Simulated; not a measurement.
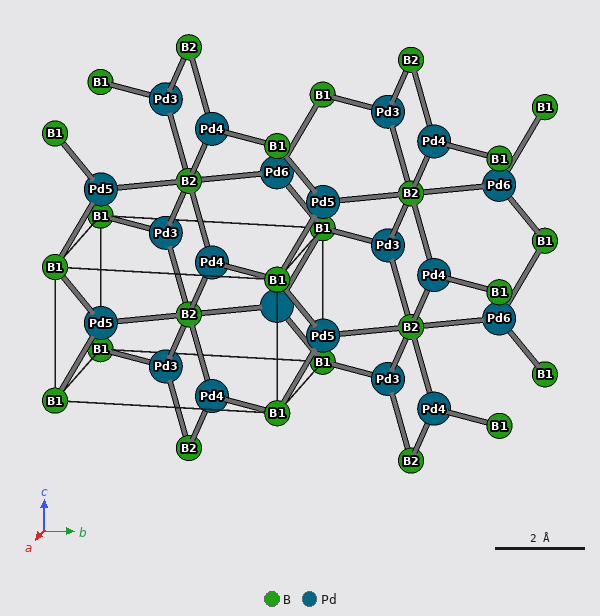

*The starting structure (ball-and-stick view of the cell of the calculation, repeated 1 × 2 × 2, seen slightly off an axis; bonded neighbours outside the cell are drawn too; atoms are numbered from 1 in the order of the input).*

Near neighbours in the crystal (not all of them lie inside the picture): B has 6 Pd at 2.10 to 2.12 Å; Pd has 3 B at 2.10 to 2.12 Å.

## Pd2B: geometry relaxation (part 1 of 2)

- system: Pd2B (Pnnm, 6 atoms in the cell)
- method: DFT, r2SCAN, PAW with the program's default frozen-core files, scalar-relativistic, no spin polarisation

The structure derives from an entry of the Crystallography Open Database. It belongs to a series of runs on one base structure; here: reactant 1 relaxed, PAW files. Figures and captions count atoms from 1; the log counts them from 0 in places.

## Input
```yaml
crystal:
  lattice:
    - [4.6918, 0.0, 0.0]
    - [0.0, 5.1271, 0.0]
    - [0.0, 0.0, 3.1096]
  atoms:
    - { symbol: B, position: [0.0, 0.0, 0.0] }
    - { symbol: B, position: [0.5, 0.5, 0.5] }
    - { symbol: Pd, position: [0.25, 0.34489, 0.0] }
    - { symbol: Pd, position: [0.75, 0.65511, 0.0] }
    - { symbol: Pd, position: [0.75, 0.15511, 0.5] }
    - { symbol: Pd, position: [0.25, 0.84489, 0.5] }
kpoints:
  mp_grid: { grid: [7, 7, 11] }
scf:
  occupations: { method: fermi_dirac, width: 0.05 }
hamiltonian:
  xc: r2scan
  pseudopotentials: { kind: paw }
output:
  forces: true
  stress: true
  eigenvalues: true
relax:
  f_tol: 0.005
  max_steps: 50
  cell: {}
```

Machine: 2 threads of Arm Neoverse V1, 24 GiB of memory available, shared host.

Run as:
```bash
dft run input.yaml --threads 2 --pin off --max-ram 5120MiB --backend cpu --events-out ev --progress --plain --runs-dir out
```

## The program's output
```
Engine: dft, aarch64-unknown-linux-gnu
Pseudopotentials: kind: paw
Pseudopotential: B, paw, valence charge 3, recommended cutoff 500 eV (meta_gga), B.paw
Pseudopotential: Pd, paw, valence charge 18, recommended cutoff 500 eV (meta_gga), Pd.paw
Functional definition: r2SCAN
  parameter k0 = 0.174
  parameter k1 = 0.065
  parameter a1 = 4.9479
  exchange = r2scan_x(k0 = k0, k1 = k1, a1 = a1)
  correlation = r2scan_c
Crystal: 6 atoms, lattice volume = 74.802 Å³
Basis set: ecut = 500 eV, 1893 PW (Γ), exchange–correlation on 144×160×96 points (64 copies of the dense FFT grid, shifted against one another)
Bands: 47, of which v1, the nominal top of the filled ones, is band 39 counted from 1 (38 counted from 0)
Symmetry: 8 space group operations
Space group: Pnnm (ITA 58), of the structure as read, at distance tolerance 4.2e-5 Å
k-points: 96 of 539
Non-local potential: B, projectors of the file, l = 0: 2, l = 1: 2, l = 2: 1
Non-local potential: Pd, projectors of the file, l = 0: 2, l = 1: 2, l = 2: 2, l = 3: 1
PAW form: soft (Blöchl's): semilocal exchange-correlation on the pseudo side does not see the compensation charge
PAW frozen core: B, regenerated for the run's functional (the file was generated under x = pbe(κ = 0.804, μ = 0.2195149727645171), c = pbe(β = 0.06672455060314922))
PAW frozen core: Pd, regenerated for the run's functional (the file was generated under x = pbe(κ = 0.804, μ = 0.2195149727645171), c = pbe(β = 0.06672455060314922))
PAW one-centre angular grid: B, 302 points (default); XC on 160 Gauss nodes
PAW one-centre angular grid: Pd, 590 points (default); XC on 160 Gauss nodes
Initial density: superposition of atomic densities (neutral atoms: chi_scale 0, normalization atom), corrected by the library's trained network
Initial wavefunctions: pseudopotential atomic-orbital guess
Functional: x = r2scan, c = r2scan; τ floored in thin density (d = 2e-4 eV/Å³)
SCF iter   1: F=—  HF=-28257.709572 eV  |F-HF|=—  |Δ(HF+E_count)|=         —  Δρ=1.74e-2  dr2=1.78e-1  dr2_τ=1.75e-1  ethr=1.77e-3  ⟨swp⟩=6.0  Hψ=16757  notcnv=0  defer=19
preconditioner: auto → Kerker (q_TF=auto, 2.747 Å⁻¹)  [metal: Δε(μ)=0.016 eV  Ē_g=9.011 eV  σ=0.050 eV  W_gap=0.08  n_scr=30 (ndim 8)  ℏωp=29.1 eV  f_vac=0.000  D(μ)=1.98/eV (n_scr^D=10)]
SCF iter   2: F=—  HF=-28257.757427 eV  |F-HF|=—  |Δ(HF+E_count)|=   4.79e-2  Δρ=8.20e-3  dr2=2.01e-2  dr2_τ=3.68e-3  ethr=2.28e-4  ⟨swp⟩=2.5  Hψ=7442  notcnv=0  defer=215
SCF iter   3: F=—  HF=-28257.758620 eV  |F-HF|=—  |Δ(HF+E_count)|=   1.19e-3  Δρ=3.12e-3  dr2=4.76e-3  dr2_τ=2.66e-4  ethr=2.57e-5  ⟨swp⟩=2.7  Hψ=7306  notcnv=0  defer=215
SCF iter   4: F=—  HF=-28257.758601 eV  |F-HF|=—  |Δ(HF+E_count)|=   1.91e-5  Δρ=7.23e-4  dr2=6.26e-4  dr2_τ=1.01e-5  ethr=6.10e-6  ⟨swp⟩=2.3  Hψ=6173  notcnv=0  defer=215
SCF iter   5: F=—  HF=-28257.758745 eV  |F-HF|=—  |Δ(HF+E_count)|=   1.45e-4  Δρ=1.94e-4  dr2=3.25e-5  dr2_τ=2.55e-6  ethr=8.03e-7  ⟨swp⟩=2.0  Hψ=6508  notcnv=0  defer=215
SCF iter   6: F=—  HF=-28257.758756 eV  |F-HF|=—  |Δ(HF+E_count)|=   1.04e-5  Δρ=5.86e-5  dr2=3.12e-6  dr2_τ=1.20e-7  ethr=4.17e-8  ⟨swp⟩=2.0  Hψ=6497  notcnv=0  defer=215
SCF iter   7: F=—  HF=-28257.758758 eV  |F-HF|=—  |Δ(HF+E_count)|=   2.23e-6  Δρ=1.83e-5  dr2=2.35e-7  dr2_τ=4.84e-9  ethr=4.00e-9  ⟨swp⟩=2.0  Hψ=6514  notcnv=0  defer=215
SCF iter   8: F=-28257.758758 eV  HF=-28257.758758 eV  |F-HF|=8.12e-9  |Δ(HF+E_count)|=   3.46e-7  Δρ=5.37e-6  dr2=1.92e-8  dr2_τ=5.23e-10  ethr=1.28e-10  ⟨swp⟩=8.9  Hψ=17247  notcnv=0
SCF 1 converged in 8 iterations: F = -28257.758758 eV  dr2 = 1.92e-8
  greatest PAW one-centre occupation: 1.003 electrons in one spin orbital (limit 2), on the Pd atom at site 5 (counted from 0), in its partial waves of l = 0
relax step   1: F+E_penalty+E_count = -28257.75875827 eV  Δ(F+E_penalty+E_count) = +0.000e0 eV  max|allowed force component| = 9.492e-2 eV/Å  Δτ_max = 0.0000 Å  P = +3.021 GPa  Ω = 74.802 Å³  (8 SCF iters, dr2 threshold 1.00e-7 eV, accepted)
Crystal: 6 atoms, lattice volume = 76.235 Å³
Basis set: ecut = 500 eV, 1949 PW (Γ), exchange–correlation on 144×160×96 points (64 copies of the dense FFT grid, shifted against one another)
Initial density: handed on by an earlier stage of this run
Initial wavefunctions: those handed on with the density
iter 1 solved again at ethr=2.49e-5 eV; its pass at ethr=3.10e-3 eV (dr2=1.94e-2 eV) is discarded
SCF iter   1: F=—  HF=-28257.613263 eV  |F-HF|=—  |Δ(HF+E_count)|=         —  Δρ=5.64e-3  dr2=2.06e-2  dr2_τ=2.14e-1  ethr=2.49e-5  ⟨swp⟩=1.5  Hψ=18489  notcnv=0
preconditioner: auto → Kerker (q_TF=auto, 2.739 Å⁻¹)  [metal: Δε(μ)=0.029 eV  Ē_g=8.834 eV  σ=0.050 eV  W_gap=0.15  n_scr=30 (ndim 8)  ℏωp=28.8 eV  f_vac=0.000  D(μ)=2.11/eV (n_scr^D=10)]
SCF iter   2: F=—  HF=-28257.774252 eV  |F-HF|=—  |Δ(HF+E_count)|=   1.61e-1  Δρ=3.21e-3  dr2=7.09e-3  dr2_τ=5.66e-4  ethr=2.49e-5  ⟨swp⟩=2.0  Hψ=9015  notcnv=0
SCF iter   3: F=—  HF=-28257.773410 eV  |F-HF|=—  |Δ(HF+E_count)|=   8.42e-4  Δρ=1.79e-3  dr2=2.47e-3  dr2_τ=1.50e-4  ethr=9.09e-6  ⟨swp⟩=1.2  Hψ=4828  notcnv=0
SCF iter   4: F=—  HF=-28257.773344 eV  |F-HF|=—  |Δ(HF+E_count)|=   6.54e-5  Δρ=2.97e-4  dr2=4.79e-5  dr2_τ=1.17e-5  ethr=3.16e-6  ⟨swp⟩=2.0  Hψ=6655  notcnv=0
SCF iter   5: F=—  HF=-28257.773376 eV  |F-HF|=—  |Δ(HF+E_count)|=   3.14e-5  Δρ=1.51e-4  dr2=2.04e-5  dr2_τ=4.69e-7  ethr=6.14e-8  ⟨swp⟩=2.0  Hψ=6536  notcnv=0
SCF iter   6: F=—  HF=-28257.773378 eV  |F-HF|=—  |Δ(HF+E_count)|=   2.19e-6  Δρ=3.67e-5  dr2=1.44e-6  dr2_τ=4.47e-8  ethr=2.62e-8  ⟨swp⟩=2.0  Hψ=6524  notcnv=0
SCF iter   7: F=-28257.773378 eV  HF=-28257.773378 eV  |F-HF|=5.48e-8  |Δ(HF+E_count)|=   4.46e-7  Δρ=9.84e-6  dr2=5.27e-8  dr2_τ=5.30e-9  ethr=7.69e-10  ⟨swp⟩=5.3  Hψ=17055  notcnv=0
SCF 2 converged in 7 iterations: F = -28257.773378 eV  dr2 = 5.27e-8
relax step   2: F+E_penalty+E_count = -28257.77337836 eV  Δ(F+E_penalty+E_count) = -1.462e-2 eV  max|allowed force component| = 4.164e-2 eV/Å  Δτ_max = 0.0199 Å  P = -0.384 GPa  Ω = 76.235 Å³  energy of the carried Pulay correction = -2.071e-3 eV  (7 SCF iters, dr2 threshold 6.00e-7 eV, accepted)
Crystal: 6 atoms, lattice volume = 76.165 Å³
Basis set: ecut = 500 eV, 1933 PW (Γ), exchange–correlation on 144×160×96 points (64 copies of the dense FFT grid, shifted against one another)
iter 1 solved again at ethr=2.78e-7 eV; its pass at ethr=3.10e-3 eV (dr2=2.17e-4 eV) is discarded
SCF iter   1: F=—  HF=-28257.770557 eV  |F-HF|=—  |Δ(HF+E_count)|=         —  Δρ=6.82e-4  dr2=2.11e-4  dr2_τ=5.11e-3  ethr=2.78e-7  ⟨swp⟩=2.6  Hψ=18036  notcnv=0
preconditioner: auto → Kerker (q_TF=auto, 2.739 Å⁻¹)  [metal: Δε(μ)=0.020 eV  Ē_g=8.834 eV  σ=0.050 eV  W_gap=0.10  n_scr=30 (ndim 8)  ℏωp=28.9 eV  f_vac=0.000  D(μ)=2.21/eV (n_scr^D=10)]
SCF iter   2: F=—  HF=-28257.773994 eV  |F-HF|=—  |Δ(HF+E_count)|=   3.44e-3  Δρ=4.28e-4  dr2=8.15e-5  dr2_τ=4.56e-6  ethr=2.70e-7  ⟨swp⟩=2.0  Hψ=8278  notcnv=0
SCF iter   3: F=—  HF=-28257.773992 eV  |F-HF|=—  |Δ(HF+E_count)|=   1.48e-6  Δρ=2.27e-4  dr2=2.53e-5  dr2_τ=2.07e-6  ethr=1.04e-7  ⟨swp⟩=1.0  Hψ=4512  notcnv=0
SCF iter   4: F=—  HF=-28257.773995 eV  |F-HF|=—  |Δ(HF+E_count)|=   3.33e-6  Δρ=4.77e-5  dr2=1.02e-6  dr2_τ=8.03e-8  ethr=3.25e-8  ⟨swp⟩=2.0  Hψ=6716  notcnv=0
SCF iter   5: F=-28257.773996 eV  HF=-28257.773996 eV  |F-HF|=2.92e-8  |Δ(HF+E_count)|=   4.18e-7  Δρ=1.89e-5  dr2=2.24e-7  dr2_τ=6.42e-9  ethr=7.69e-10  ⟨swp⟩=5.1  Hψ=16556  notcnv=0
SCF 3 converged in 5 iterations: F = -28257.773996 eV  dr2 = 2.24e-7
relax step   3: F+E_penalty+E_count = -28257.77399591 eV  Δ(F+E_penalty+E_count) = -6.176e-4 eV  max|allowed force component| = 1.575e-2 eV/Å  Δτ_max = 0.0031 Å  P = -0.104 GPa  Ω = 76.165 Å³  energy of the carried Pulay correction = -1.970e-3 eV  (5 SCF iters, dr2 threshold 6.00e-7 eV, accepted)
Crystal: 6 atoms, lattice volume = 76.147 Å³
iter 1 solved again at ethr=1.75e-7 eV; its pass at ethr=3.10e-3 eV (dr2=1.37e-4 eV) is discarded
SCF iter   1: F=—  HF=-28257.771645 eV  |F-HF|=—  |Δ(HF+E_count)|=         —  Δρ=6.18e-4  dr2=1.35e-4  dr2_τ=3.58e-3  ethr=1.75e-7  ⟨swp⟩=2.1  Hψ=15982  notcnv=0
preconditioner: auto → Kerker (q_TF=auto, 2.739 Å⁻¹)  [metal: Δε(μ)=0.017 eV  Ē_g=8.839 eV  σ=0.050 eV  W_gap=0.08  n_scr=30 (ndim 8)  ℏωp=28.9 eV  f_vac=0.000  D(μ)=2.22/eV (n_scr^D=10)]
SCF iter   2: F=—  HF=-28257.774088 eV  |F-HF|=—  |Δ(HF+E_count)|=   2.44e-3  Δρ=3.54e-4  dr2=7.75e-5  dr2_τ=2.69e-6  ethr=1.73e-7  ⟨swp⟩=2.0  Hψ=8274  notcnv=0
SCF iter   3: F=—  HF=-28257.774082 eV  |F-HF|=—  |Δ(HF+E_count)|=   5.57e-6  Δρ=1.94e-4  dr2=2.33e-5  dr2_τ=2.05e-6  ethr=9.94e-8  ⟨swp⟩=2.0  Hψ=6475  notcnv=0
SCF iter   4: F=—  HF=-28257.774081 eV  |F-HF|=—  |Δ(HF+E_count)|=   8.24e-7  Δρ=7.08e-5  dr2=2.30e-6  dr2_τ=8.65e-8  ethr=2.98e-8  ⟨swp⟩=2.0  Hψ=6114  notcnv=0
SCF iter   5: F=—  HF=-28257.774082 eV  |F-HF|=—  |Δ(HF+E_count)|=   3.14e-7  Δρ=3.51e-5  dr2=7.17e-7  dr2_τ=2.19e-8  ethr=2.94e-9  ⟨swp⟩=1.9  Hψ=6759  notcnv=0
SCF iter   6: F=—  HF=-28257.774082 eV  |F-HF|=—  |Δ(HF+E_count)|=   5.76e-8  Δρ=2.12e-5  dr2=2.91e-7  dr2_τ=5.57e-9  ethr=9.19e-10  ⟨swp⟩=1.0  Hψ=4512  notcnv=0
SCF iter   7: F=-28257.774082 eV  HF=-28257.774082 eV  |F-HF|=3.14e-9  |Δ(HF+E_count)|=   3.90e-8  Δρ=2.81e-6  dr2=3.70e-9  dr2_τ=3.71e-10  ethr=8.05e-11  ⟨swp⟩=3.0  Hψ=17163  notcnv=0
SCF 4 converged in 7 iterations: F = -28257.774082 eV  dr2 = 3.70e-9
relax step   4: F+E_penalty+E_count = -28257.77408165 eV  Δ(F+E_penalty+E_count) = -8.574e-5 eV  max|allowed force component| = 3.903e-3 eV/Å  Δτ_max = 0.0028 Å  P = +0.005 GPa  Ω = 76.147 Å³  energy of the carried Pulay correction = -1.945e-3 eV  (7 SCF iters, dr2 threshold 6.28e-8 eV, accepted)
Initial wavefunctions: pseudopotential atomic-orbital guess (no wavefunctions were taken with the density)
iter 1 solved again at ethr=9.30e-9 eV; its pass at ethr=3.10e-3 eV (dr2=7.26e-6 eV) is discarded
SCF iter   1: F=—  HF=-28257.776123 eV  |F-HF|=—  |Δ(HF+E_count)|=         —  Δρ=1.02e-4  dr2=9.71e-7  dr2_τ=6.63e-6  ethr=9.30e-9  ⟨swp⟩=3.4  Hψ=29768  notcnv=0
preconditioner: auto → Kerker (q_TF=auto, 2.739 Å⁻¹)  [metal: Δε(μ)=0.003 eV  Ē_g=8.836 eV  σ=0.050 eV  W_gap=0.01  n_scr=30 (ndim 8)  ℏωp=28.9 eV  f_vac=0.000  D(μ)=2.23/eV (n_scr^D=10)]
SCF iter   2: F=—  HF=-28257.776130 eV  |F-HF|=—  |Δ(HF+E_count)|=   6.87e-6  Δρ=5.32e-5  dr2=3.07e-7  dr2_τ=3.78e-7  ethr=1.24e-9  ⟨swp⟩=2.6  Hψ=7888  notcnv=0
SCF iter   3: F=—  HF=-28257.776132 eV  |F-HF|=—  |Δ(HF+E_count)|=   2.58e-6  Δρ=9.08e-6  dr2=2.21e-8  dr2_τ=1.62e-8  ethr=3.94e-10  ⟨swp⟩=2.0  Hψ=6686  notcnv=0
SCF iter   4: F=—  HF=-28257.776132 eV  |F-HF|=—  |Δ(HF+E_count)|=   3.81e-8  Δρ=2.22e-6  dr2=1.18e-9  dr2_τ=4.51e-10  ethr=2.83e-11  ⟨swp⟩=2.0  Hψ=7821  notcnv=0
SCF iter   5: F=-28257.776132 eV  HF=-28257.776132 eV  |F-HF|=1.02e-10  |Δ(HF+E_count)|=   1.86e-9  Δρ=2.36e-7  dr2=2.62e-11  dr2_τ=9.91e-12  ethr=1.00e-12  ⟨swp⟩=3.1  Hψ=19946  notcnv=0
SCF 5 converged in 5 iterations: F = -28257.776132 eV  dr2 = 2.62e-11
  greatest PAW one-centre occupation: 1.003 electrons in one spin orbital (limit 2), on the Pd atom at site 3 (counted from 0), in its partial waves of l = 0
relax step   5: F+E_penalty+E_count = -28257.77613226 eV  Δ(F+E_penalty+E_count) = -2.051e-3 eV  max|allowed force component| = 3.955e-3 eV/Å  Δτ_max = 0.0000 Å  P = +0.018 GPa  Ω = 76.147 Å³  stress off target by 3.23e-2 GPa  SCF on the basis re-selected at this cell (its energy is not comparable with the rows above)  (5 SCF iters)
```

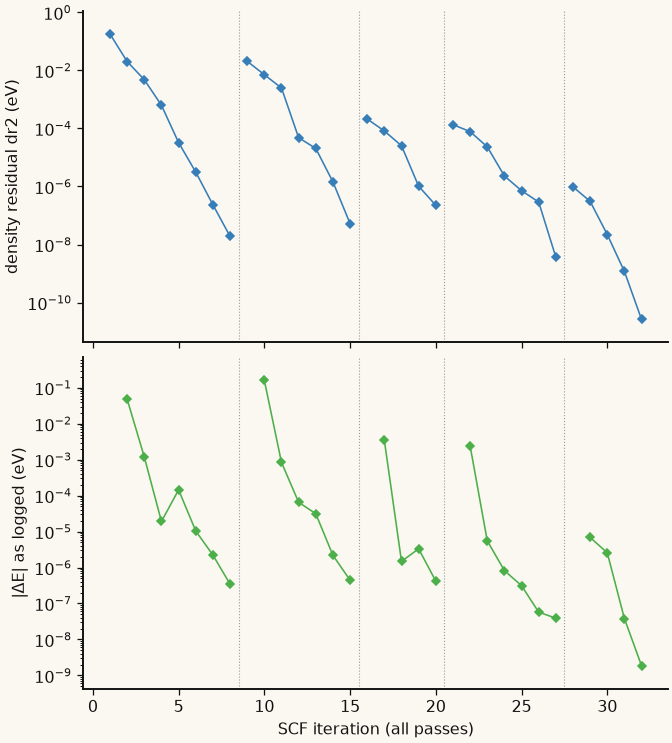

*Convergence of the self-consistent field: density residual dr2 and size of the energy change against the SCF iteration. The dotted lines part the SCF passes of the relaxation: geometry steps, rejected trials and re-solves on a re-selected basis.*

The 5 passes take 5 to 8 iterations each, 32 in all.

Time and hardware: the run behind this (6 atoms in its input) took 1.8 min of wall time on 2 threads of Arm Neoverse V1. The machine was shared, so the time is rough. The program was a development build.
